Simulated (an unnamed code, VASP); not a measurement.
## Si2Ni in two plane-wave programs

Wanted: the spread between two codes on one cell, functional and k mesh. The cell comes out of the VASP series on this material, whose earlier steps may have relaxed, scaled or displaced it; both programs get it as it stands.

Program: the unnamed code. Level of theory: plane waves, with VASP 6.6.1 beside it; relaxation of cell and atoms at PBEsol, DFT+U. Results are calculated unless marked as measured.

### Step 1. The starting structure

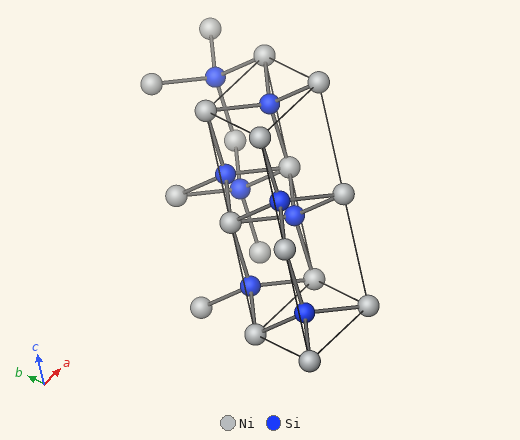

The starting structure, seen slightly off an axis (nickel light grey, silicon blue). 1×2×1 cells are drawn. Some periodic images of atoms are drawn too.

As a file:

```
Ni Si
1.0
     0.00000    2.65955    2.65955
     2.65955    0.00000    2.65955
     5.31049    5.31049    0.00862
Ni Si
2 4
Cartesian
  0.0000 0.0000 0.0000
  2.6552 2.6552 0.0043
  3.9877 3.9877 3.9909
  6.6430 6.6430 3.9952
  1.3270 1.3270 1.3325
  3.9823 3.9823 1.3368
```

### Step 2. VASP: relaxation of cell and atoms, PBEsol, DFT+U

The relaxed volume is the usual yardstick between codes: its relative difference is about their pressure difference at one cell divided by the bulk modulus.

Lines of VASP's logs that name or quote its potential files are left out.

File INCAR:

```
SYSTEM = Si2Ni
PREC = Accurate
ENCUT = 450
EDIFF = 1E-06
NELM = 100
ISMEAR = 0
SIGMA = 0.05
LREAL = .FALSE.
ALGO = Normal
GGA = PS
NBANDS = 27
ISPIN = 2
MAGMOM = 1 -1 0 0 0 0
LDAU = .TRUE.
LDAUTYPE = 2
LDAUL = 2 -1
LDAUU = 6.2 0
LDAUJ = 0 0
LDAUPRINT = 1
LASPH = .TRUE.
LMAXMIX = 4
LORBIT = 11
LWAVE = .FALSE.
LCHARG = .FALSE.
KPAR = 8
IBRION = 2
NSW = 50
ISIF = 3
EDIFFG = -0.006
```

File POSCAR:

```
Si2Ni
1.0
    0.0000000000      2.6595518316      2.6595518316
    2.6595518316      0.0000000000      2.6595518316
    5.3104881356      5.3104881356      0.0086155277
Ni Si
2 4
Direct
    0.0000000000      0.0000000000      0.0000000000
    0.0000000000      0.0000000000      0.5000000000
    0.7496890178      0.7496890178      0.3754664734
    0.7496890178      0.7496890178      0.8754664734
    0.2503109822      0.2503109822      0.1245335266
    0.2503109822      0.2503109822      0.6245335266
```

File KPOINTS:

```
Automatic mesh
0
Gamma
10 10 10
0 0 0
```

Potentials, in the order of the species: Ni and Si (PBE family, release 64).

Launch:

```bash
$ mpirun -np 8 vasp_std
```

Numbers of over 12 decimals in the logs are rounded to 6 here.

The log of the run:

```text
[banner, memory and clock lines left out]
running    8 mpi-ranks, on    1 nodes
 distrk:  each k-point on    1 cores,    8 groups
 distr:  one band on    1 cores,    1 groups

 POSCAR found type information on POSCAR NiSi
 POSCAR found :  2 types and       6 ions
|                                                                             |
|           W    W    AA    RRRRR   N    N  II  N    N   GGGG   !!!           |
|           W    W   A  A   R    R  NN   N  II  NN   N  G    G  !!!           |
|           W    W  A    A  R    R  N N  N  II  N N  N  G       !!!           |
|           W WW W  AAAAAA  RRRRR   N  N N  II  N  N N  G  GGG   !            |
|           WW  WW  A    A  R   R   N   NN  II  N   NN  G    G                |
|           W    W  A    A  R    R  N    N  II  N    N   GGGG   !!!           |
|                                                                             |
|     For optimal performance we recommend to set                             |
|       NCORE = 2 up to number-of-cores-per-socket                            |
|     NCORE specifies how many cores store one orbital (NPAR=cpu/NCORE).      |
|     This setting can greatly improve the performance of VASP for DFT.       |
|     The default, NCORE=1 might be grossly inefficient on modern             |
|     multi-core architectures or massively parallel machines. Do your        |
|     Unfortunately you need to use the default for GW and RPA                |
|     calculations (for HF NCORE is supported but not extensively tested      |
|     yet).                                                                   |
|                                                                             |

|                                                                             |
|               ----> ADVICE to this user running VASP <----                  |
|                                                                             |
|     You enforced a specific xc type in the INCAR file but a different       |
|     [... a line on the potential file left out ...]
|     I HOPE YOU KNOW WHAT YOU ARE DOING!                                     |
|                                                                             |

 LDA part: xc-table for (Slater+PW92), standard interpolation
 POSCAR, INCAR and KPOINTS ok, starting setup
 FFT: planning ... GRIDC
 FFT: planning ... GRID_SOFT
 FFT: planning ... GRID
 WAVECAR not read
 entering main loop
       N       E                     dE             d eps       ncg     rms          rms(c)
DAV:   1     0.192573280685E+03    0.19257E+03   -0.14167E+04 12568   0.127E+03
DAV:   2    -0.171644973463E+02   -0.20974E+03   -0.19946E+03 12641   0.280E+02
DAV:   3    -0.320256409984E+02   -0.14861E+02   -0.14562E+02 14943   0.917E+01
DAV:   4    -0.323547673061E+02   -0.32913E+00   -0.32671E+00 15360   0.125E+01
DAV:   5    -0.323624683284E+02   -0.77010E-02   -0.76969E-02 15881   0.195E+00    0.209E+01
DAV:   6    -0.342195308344E+02   -0.18571E+01   -0.30521E+01 14099   0.105E+02    0.162E+01
DAV:   7    -0.310154437352E+02    0.32041E+01   -0.12496E+01 15206   0.780E+01    0.646E+00
DAV:   8    -0.309839526147E+02    0.31491E-01   -0.12504E+00 18632   0.871E+00    0.298E+00
DAV:   9    -0.309208558312E+02    0.63097E-01   -0.21687E-01 14626   0.852E+00    0.757E-01
DAV:  10    -0.309251341148E+02   -0.42783E-02   -0.26489E-02 19054   0.215E+00    0.422E-01
DAV:  11    -0.309257995969E+02   -0.66548E-03   -0.37835E-03 19606   0.107E+00    0.213E-01
DAV:  12    -0.309260542159E+02   -0.25462E-03   -0.11934E-03 18520   0.862E-01    0.121E-01
DAV:  13    -0.309261454444E+02   -0.91229E-04   -0.16041E-04 17407   0.270E-01    0.370E-02
DAV:  14    -0.309261477725E+02   -0.23281E-05   -0.28753E-05 14441   0.507E-02    0.169E-02
DAV:  15    -0.309261473260E+02    0.44649E-06   -0.31312E-06 13019   0.375E-02
   1 F= -.30926147E+02 E0= -.30924392E+02  d E =-.309261E+02  mag=     0.0000
 curvature:   0.00 expect dE= 0.000E+00 dE for cont linesearch  0.000E+00
 trial: gam= 0.00000 g(F)=  0.423E-06 g(S)=  0.188E-03 ort = 0.000E+00 (trialstep = 0.100E+01)
 search vector abs. value=  0.188E-03
 bond charge predicted
       N       E                     dE             d eps       ncg     rms          rms(c)
DAV:   1    -0.309285739696E+02   -0.24262E-02   -0.22690E-02 14620   0.244E+00    0.470E-01
DAV:   2    -0.309310842991E+02   -0.25103E-02   -0.39868E-02 14870   0.417E+00    0.566E-01
DAV:   3    -0.309261462095E+02    0.49381E-02   -0.16212E-02 14639   0.273E+00    0.829E-02
DAV:   4    -0.309260929755E+02    0.53234E-04   -0.41639E-04 13388   0.122E-01    0.285E-02
DAV:   5    -0.309260805300E+02    0.12445E-04   -0.22299E-05 17811   0.869E-02    0.989E-03
DAV:   6    -0.309260802188E+02    0.31123E-06   -0.56165E-06 16712   0.228E-02
   2 F= -.30926080E+02 E0= -.30924341E+02  d E =0.671072E-04  mag=     0.0000
 trial-energy change:    0.000067  1 .order    0.000014   -0.000188    0.000216
 step:   0.2996(harm=  0.4657)  dis= 0.00001  next Energy=   -30.926174 (dE=-0.267E-04)
 bond charge predicted
       N       E                     dE             d eps       ncg     rms          rms(c)
DAV:   1    -0.309273876124E+02   -0.13071E-02   -0.11142E-02 14612   0.172E+00    0.327E-01
DAV:   2    -0.309285981175E+02   -0.12105E-02   -0.19258E-02 14902   0.291E+00    0.395E-01
DAV:   3    -0.309262019392E+02    0.23962E-02   -0.79248E-03 14545   0.190E+00    0.607E-02
DAV:   4    -0.309261671163E+02    0.34823E-04   -0.19626E-04 13369   0.101E-01    0.167E-02
DAV:   5    -0.309261624891E+02    0.46273E-05   -0.12929E-05 18048   0.602E-02    0.549E-03
DAV:   6    -0.309261627022E+02   -0.21309E-06   -0.16615E-06  9018   0.105E-02
   3 F= -.30926163E+02 E0= -.30924411E+02  d E =-.153761E-04  mag=    -0.0000
 curvature:  -0.21 expect dE=-0.179E-06 dE for cont linesearch -0.202E-07
 trial: gam= 0.02715 g(F)=  0.198E-06 g(S)=  0.652E-06 ort =-0.425E-05 (trialstep = 0.860E+00)
 search vector abs. value=  0.758E-06
 reached required accuracy - stopping structural energy minimisation
```

OUTCAR, selected parts (step 2):

```text
ion  position               nearest neighbor table
   1  0.000  0.000  0.000-   3 2.30   6 2.30   5 2.30   4 2.30   4 2.30   4 2.30   5 2.30   5 2.30

  LATTYP: Found a trigonal (rhomboedric) cell.
 ALAT       =     6.5004777373
 COS(alpha) =     0.8326112113

 Subroutine GETGRP returns: Found 12 space group operations
 (whereof 12 operations were pure point group operations)

The static configuration has the point symmetry D_3d.

 Found    116 irreducible k-points:

   k-points           NKPTS =    116   k-points in BZ     NKDIM =    116   number of bands    NBANDS=     27

   dimension x,y,z NGX =    28 NGY =   28 NGZ =   54
   dimension x,y,z NGXF=    56 NGYF=   56 NGZF=  108

   ENCUT  =  450.0 eV  33.07 Ry    5.75 a.u.   6.51  6.51 12.99*2*pi/ulx,y,z

   NELECT =      36.0000    total number of electrons

 k-points in reciprocal lattice and weights: Automatic mesh
   0.00000000  0.00000000  0.00000000       0.001
   0.10000000  0.00000000 -0.00000000       0.006
   0.20000000  0.00000000 -0.00000000       0.006
   0.30000000  0.00000000  0.00000000       0.006
   0.40000000  0.00000000  0.00000000       0.006
   0.50000000  0.00000000  0.00000000       0.003
   0.10000000  0.10000000 -0.00000000       0.006
   0.20000000  0.10000000 -0.00000000       0.012
   0.30000000  0.10000000  0.00000000       0.012
[...]
o =  0.9167  v =  0.0021  0.0011 -1.0000  0.0011  0.0000  0.0000  0.0000  0.0000  0.0000  0.0000      0.0000  0.0000  0.0000  0.0000  0.0000  0.0000  0.0000  0.0000  0.0000  0.0000
  o =  0.9167  v =  0.0000  0.0018  0.0000 -0.0018  1.0000  0.0000  0.0000  0.0000  0.0000  0.0000      0.0000  0.0000  0.0000  0.0000  0.0000  0.0000  0.0000  0.0000  0.0000  0.0000

 average (electrostatic) potential at core
       1 -80.1758       2 -80.1758       3 -79.1569       4 -79.1569       5 -79.1569
       6 -79.1569

 E-fermi :  10.7647

 spin component 1
 k-point     1 :       0.0000    0.0000    0.0000
  band No.  band energies     occupation
    ...
     11       6.3478      1.00000
     12       6.3556      1.00000
     13       6.3556      1.00000
     14       9.5648      1.00000
     15       9.5648      1.00000
     16      11.1348      0.00000
     17      12.4345      0.00000
     18      12.4345      0.00000
     19      12.4617      0.00000
     20      12.4617      0.00000
    ...

 k-point     2 :       0.1000    0.0000   -0.0000
  band No.  band energies     occupation
    ...
     12       6.3498      1.00000
     13       6.3565      1.00000
     14       8.9227      1.00000
     15       9.1623      1.00000
     16      10.3435      1.00000
     17      11.6923      0.00000
     18      11.8750      0.00000
     19      11.8927      0.00000
     20      11.9302      0.00000
     21      13.0240      0.00000
    ...

 k-point     3 :       0.2000    0.0000   -0.0000
  band No.  band energies     occupation
    ...
     12       6.3440      1.00000
     13       6.3596      1.00000
     14       8.0106      1.00000
     15       8.3928      1.00000
     16       8.6705      1.00000
     17      11.1304      0.00000
     18      11.1532      0.00000
     19      11.1664      0.00000
     20      12.1639      0.00000
     21      13.6657      0.00000
    ...

 k-point     4 :       0.3000    0.0000    0.0000
  band No.  band energies     occupation
    ...
     15       7.4680      1.00000
     16       7.6178      1.00000
     17      10.3956      1.00000
     18      10.4352      1.00000
     19      10.7611      0.54077
     20      12.5369      0.00000
     21      12.9873      0.00000
     22      13.0033      0.00000
     23      13.8294      0.00000
     24      14.3306      0.00000
    ...

 k-point     5 :       0.4000    0.0000    0.0000
  band No.  band energies     occupation
    ...
     15       6.9358      1.00000
     16       7.0449      1.00000
     17       9.7977      1.00000
     18       9.8397      1.00000
     19      10.3728      1.00000
     20      12.4834      0.00000
     21      12.6004      0.00000
     22      12.6173      0.00000
     23      12.7653      0.00000
     24      13.9543      0.00000
    ...

 k-point     6 :       0.5000    0.0000    0.0000
  band No.  band energies     occupation
    ...
     15       6.4991      1.00000
     16       6.5735      1.00000
     17       9.5525      1.00000
     18       9.5956      1.00000
     19      10.1368      1.00000
     20      12.0608      0.00000
     21      12.4802      0.00000
     22      12.4971      0.00000
     23      12.8273      0.00000
     24      13.8377      0.00000
    ...

  Total        0.0024609      0.0024609      0.0024609     -0.0032387      0.0032387      0.0032387
  in kB        0.0525606      0.0525606      0.0525606     -0.0691713      0.0691713      0.0691713
  external PRESSURE =       0.0525606 kB  Pullay stress =       0.0000000 kB

  energy-cutoff  :      450.00
  volume of cell :       75.02
      direct lattice vectors                 reciprocal lattice vectors
    -0.000000000  2.659016142  2.659016142    -0.188194106  0.187884845  0.188194106
     2.659016142 -0.000000000  2.659016142     0.187884845 -0.188194106  0.188194106
     5.309307446  5.309307446  0.008724838     0.094251684  0.094251684 -0.094251684

 POSITION                                       TOTAL-FORCE (eV/Angst)
 -----------------------------------------------------------------------------------
      0.00000      0.00000      0.00000         0.000000     -0.000000      0.000000
      2.65465      2.65465      0.00436         0.000000     -0.000000      0.000000
      3.98689      3.98689      3.99016        -0.000585     -0.000585      0.000585
      6.64154      6.64154      3.99452        -0.000585     -0.000585      0.000585
      1.32678      1.32678      1.33224         0.000585      0.000585     -0.000585
      3.98143      3.98143      1.33660         0.000585      0.000585     -0.000585
 -----------------------------------------------------------------------------------
    total drift:                                0.000000     -0.000000     -0.000000

  FREE ENERGIE OF THE ION-ELECTRON SYSTEM (eV)
  ---------------------------------------------------
  free  energy   TOTEN  =       -30.9261627022 eV

  energy  without entropy=      -30.9226597431  energy(sigma->0) =      -30.92441122

 reached required accuracy - stopping structural energy minimisation

 total charge
# of ion       s       p       d       tot
------------------------------------------
    1        0.561   0.819   8.856  10.236
    2        0.561   0.819   8.856  10.236
    3        0.738   0.862   0.000   1.600
    4        0.738   0.862   0.000   1.600
    5        0.738   0.862   0.000   1.600
    6        0.738   0.862   0.000   1.600
--------------------------------------------------
tot          4.072   5.086  17.712  26.871

 magnetization (x)
# of ion       s       p       d       tot
------------------------------------------
    1        0.000  -0.000   0.000   0.000
    2       -0.000   0.000  -0.000  -0.000
    3       -0.000  -0.000   0.000  -0.000
    4        0.000   0.000   0.000   0.000
    5        0.000   0.000   0.000   0.000
    6       -0.000  -0.000   0.000  -0.000
--------------------------------------------------
tot          0.000   0.000   0.000   0.000

[... 1 further part left out ...]
```

CONTCAR:

```
Si2Ni
   1.00000000000000
    -0.0000000000000058    2.6590161420945302    2.6590161420945417
     2.6590161420945302   -0.0000000000000058    2.6590161420945417
     5.3093074459149356    5.3093074459149356    0.0087248383740932
  Ni              Si
     2     4
Direct
     0.0000000000000000    0.0000000000000000    0.0000000000000000
     0.0000000000000000    0.0000000000000000    0.5000000000000000
     0.7496913422100265    0.7496913422100265    0.3754629867849654
     0.7496913422100265    0.7496913422100265    0.8754629867849654
     0.2503086577899734    0.2503086577899734    0.1245370132150346
     0.2503086577899734    0.2503086577899734    0.6245370132150346
```

(Part 1 of 2 ends here.)

[Lines on the potential files, build, host, timing and source positions are cut from VASP's logs without a mark.]

[Logs are printed without paths, hosts, clocks, repeated set-up lines and the standing remarks that a program may print on its own settings, such as how far it seeks lower states.]

[Hosts, paths, dates, database ids (printed as entryN), source tags and the programs' standing remarks are cut or masked in the printed files.]
